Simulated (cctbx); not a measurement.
# Measured and computed structure factors of Ni

Ni, cubic, space group Fm3̄m (No. 225), a = 3.511 Å. The computed values come from a PBE density from GPAW (a 700 eV cutoff and 19 × 19 × 19 k-points); “free atoms” stands for superposed spherical atoms, computed with PBE as well. The run is spin-polarised and started ferromagnetic. The measured values come from quantitative convergent-beam electron diffraction near zone axes, 10 to 20 patterns a value, Debye–Waller factors refined with them and taken out, at 100 K (X. Sang, A. Kulovits, G. Wang and J. Wiezorek, arXiv:1210.6381 (2012)). Values are per atom (the cell's value over the absolute value of its phase sum).

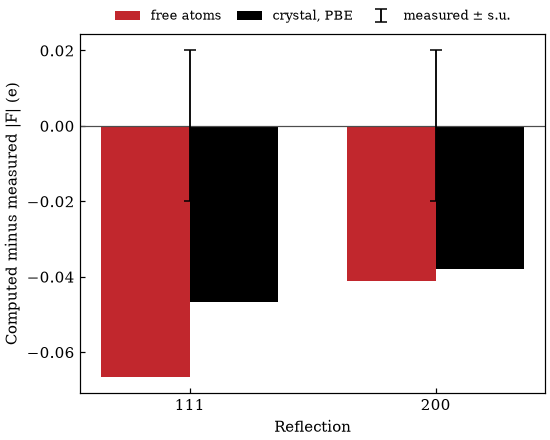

```
reflection  measured (e)  free atoms (e)  crystal (e)
       111  20.46 ± 0.02          20.393       20.413
       200  19.13 ± 0.02          19.089       19.092
```

Summed over the reflections shown, the free atoms miss the measurement by 0.27 % and the crystal's density by 0.21 %. The largest miss of the computed density is on 111: 20.413 e against 20.46 ± 0.02 e measured.

Measured cost of this study's runs, whether or not they are used above (Ni), on shared hosts:

| program | run | level | atoms | k-mesh | cutoff | hardware | wall time |
| --- | --- | --- | --- | --- | --- | --- | --- |
| GPAW | SCF and density | PBE, spin-polarised | 1 | 19×19×19 | 700 eV | 4 MPI ranks of Arm Neoverse N1 | 28 s |
| cctbx | structure factors | – | – | – | – | 1 thread of Arm Neoverse N1 | 0.42 s |

Each time is that of one step. Some steps read the files of earlier runs, which need not all be listed here.
